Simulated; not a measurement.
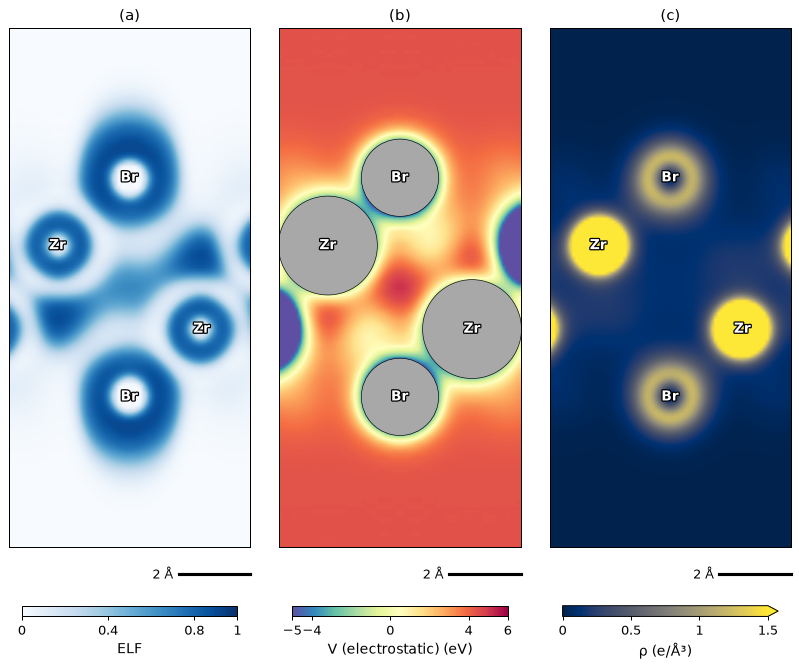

ZrBr (slab). (a) electron localisation function; (b) electrostatic potential (local pseudopotential plus Hartree) felt by an electron; (c) valence electron density on the (110) plane of the calculation cell, a cut from vacuum to vacuum. Grey discs cover the atomic cores in the potential map.

These are results of DFT PBE+D3(BJ), scalar-relativistic, plane waves, PAW, not measurements.

The density is the valence pseudo-density of a PAW calculation; it isn't the true density close to the nuclei.

```xyz
4
Lattice="3.4904 0.0000 0.0000 -1.7452 3.0228 0.0000 0.0000 0.0000 29.7570" Properties=species:S:1:pos:R:3 pbc="T T T"
Br    0.0000    0.0000    4.5001
Zr    0.0000    2.0152    6.3963
Zr    1.7452    1.0076    8.7322
Br    0.0000    0.0000   10.6286
```

What do the fields say about this system?

Answer. The section cuts through Br and Zr sites.
Zr–Br (2.77 Å): ρ at the midpoint is about 0.31 e/Å³; the ELF is about 0.30 at the midpoint.
The density dies away to nearly zero in the vacuum.
The features right at Zr lie inside the PAW spheres, where the map follows smoothed inner orbitals and isn't to be read closely.

The PBE+D3(BJ) single point behind this (4 atoms in its input) took 7.8 s (wall time) on one thread of Intel Xeon 6975P-C (Granite Rapids), with a peak memory of 0.52 GiB. Command: `dft run input.yaml --threads 1 --pin off --max-ram 3072MiB --backend cpu --events-out ev --progress --plain --runs-dir out`. The host was shared with other jobs. The program was a development build.
